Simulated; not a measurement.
# CHGeSi (sextet): inputs that go wrong

3 inputs are run for CHGeSi (sextet) as typed; the log has to tell whether the result can be used and what must change.

The runs use an electronic-structure code, Gaussian basis; the settings change from run to run.

27 further runs of the same task are left out: 15 that didn't finish, 12 set aside as unsound or not needed. Runs told in other sessions of the task aren't counted.

## (1) What is computed

The geometry is a PBE0/def2-TZVP stationary point (not a proven minimum) of the parent state, kept for this charge and spin. No spin-orbit coupling is included. The filled d shell of Ge may be among the frozen orbitals whatever the setting's name suggests.

4 atoms, charge 0, spin multiplicity 6.

Atoms are counted from 1 here; the program's logs count them from 0.

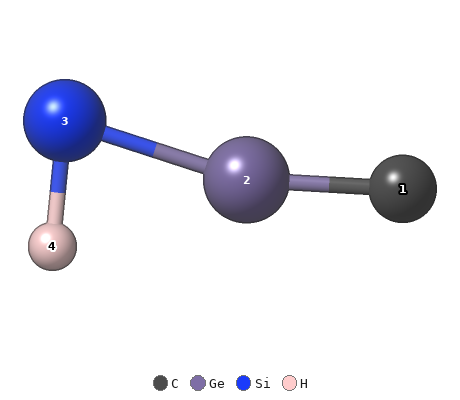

The geometry (carbon dark grey, germanium purple, silicon blue, hydrogen pink); atoms are numbered from 1 in the order of the file.

Coordinates:

| atom | x (Å) | y (Å) | z (Å) |
| --- | --- | --- | --- |
| C1 | 0.0000 | -0.2145 | 2.2735 |
| Ge2 | 0.0000 | 0.0785 | 0.3918 |
| Si3 | 0.0000 | -0.1607 | -1.9229 |
| H4 | 0.0000 | 1.3725 | -1.7491 |

## (2) Attempt 1

The input, in.yaml:

```yaml
crystal:
  periodic: [false, false, false]
  atoms:
    - {symbol: C, position_ang: [0.000000, -0.214501, 2.273453]}
    - {symbol: Ge, position_ang: [0.000000, 0.078542, 0.391845]}
    - {symbol: Si, position_ang: [0.000000, -0.160665, -1.922927]}
    - {symbol: H, position_ang: [0.000000, 1.372452, -1.749119]}
basis:
  gaussian: {orbitals: cc-pVDZ}
correlation: {active_space: {window: {electrons: 7, orbitals: 7}}}
scf: {lower_state_search: full}
magnetization: {spin_polarized: true, initial_magnetization: 5}
```

Launch:

```bash
$ dft run in.yaml --threads 1 --pin off --events-out ev --progress --plain --max-ram 2393MiB
```

The program printed:

```text
Error: invalid value for `correlation.active_space`: it starts from restricted Hartree–Fock orbitals; set hamiltonian.xc: hf without magnetization.spin_polarized
```

Wall time 0.03 s (1 thread of Arm Neoverse V1, shared host).

**Diagnosis.** The run was refused. An active space is asked on unrestricted orbitals. Cure: drop spin_polarized: true.

## (3) Attempt 2

The input, in.yaml:

```yaml
crystal:
  periodic: [false, false, false]
  atoms:
    - {symbol: C, position_ang: [0.000000, -0.214501, 2.273453]}
    - {symbol: Ge, position_ang: [0.000000, 0.078542, 0.391845]}
    - {symbol: Si, position_ang: [0.000000, -0.160665, -1.922927]}
    - {symbol: H, position_ang: [0.000000, 1.372452, -1.749119]}
basis:
  gaussian: {orbitals: STO-3G}
magnetization: {spin_polarized: false, initial_magnetization: 5}
correlation: {method: ccsd_t, frozen_orbitals: {C: 9}}
accuracy: high
output: {forces: true}
```

Launched as before.

The program printed:

```text
Functional definition: HF
  name "HF"
  cite "Fock, Z. Phys. 61, 126 (1930) doi:10.1007/BF01340294"
  parent pbe
  exchange = exact_x
  correlation = 0
Error: "frozen_orbitals" has no count for Ge
```

Wall time 0.03 s (1 thread of Arm Neoverse V1, shared host).

What is wrong: The run was refused. The frozen-orbital counts are incomplete or too large. Cure: leave frozen_orbitals out, or give each element a count that its core has.

## (4) Attempt 3

The input, in.yaml:

```yaml
crystal:
  periodic: [false, false, false]
  atoms:
    - {symbol: C, position_ang: [0.000000, -0.214501, 2.273453]}
    - {symbol: Ge, position_ang: [0.000000, 0.078542, 0.391845]}
    - {symbol: Si, position_ang: [0.000000, -0.160665, -1.922927]}
    - {symbol: H, position_ang: [0.000000, 1.372452, -1.749119]}
basis:
  gaussian: {orbitals: STO-3G}
correlation: {method: fic_mrcisd_q, electrons: valence, active_space: {window: {electrons: 7, orbitals: 7}}}
magnetization: {spin_polarized: true, initial_magnetization: 5}
```

Same command.

The program printed:

```text
Error: invalid value for `correlation.active_space`: it starts from restricted Hartree–Fock orbitals; set hamiltonian.xc: hf without magnetization.spin_polarized
```

Wall time 0.03 s (1 thread of Arm Neoverse V1, shared host).

Diagnosis: The run was refused. An active space is asked on unrestricted orbitals. Cure: drop spin_polarized: true.

## (5) Summary

| attempt | level | ended | cause | time |
| --- | --- | --- | --- | --- |
| 1 | CASSCF(7,7)/cc-pVDZ | refused | an active space is asked on unrestricted orbitals | 0.03 s |
| 2 | CCSD(T) on ROHF/STO-3G | refused | the frozen-orbital counts are incomplete or too large | 0.03 s |
| 3 | MRCISD+Q(7,7)/STO-3G | refused | an active space is asked on unrestricted orbitals | 0.03 s |

3 refused.
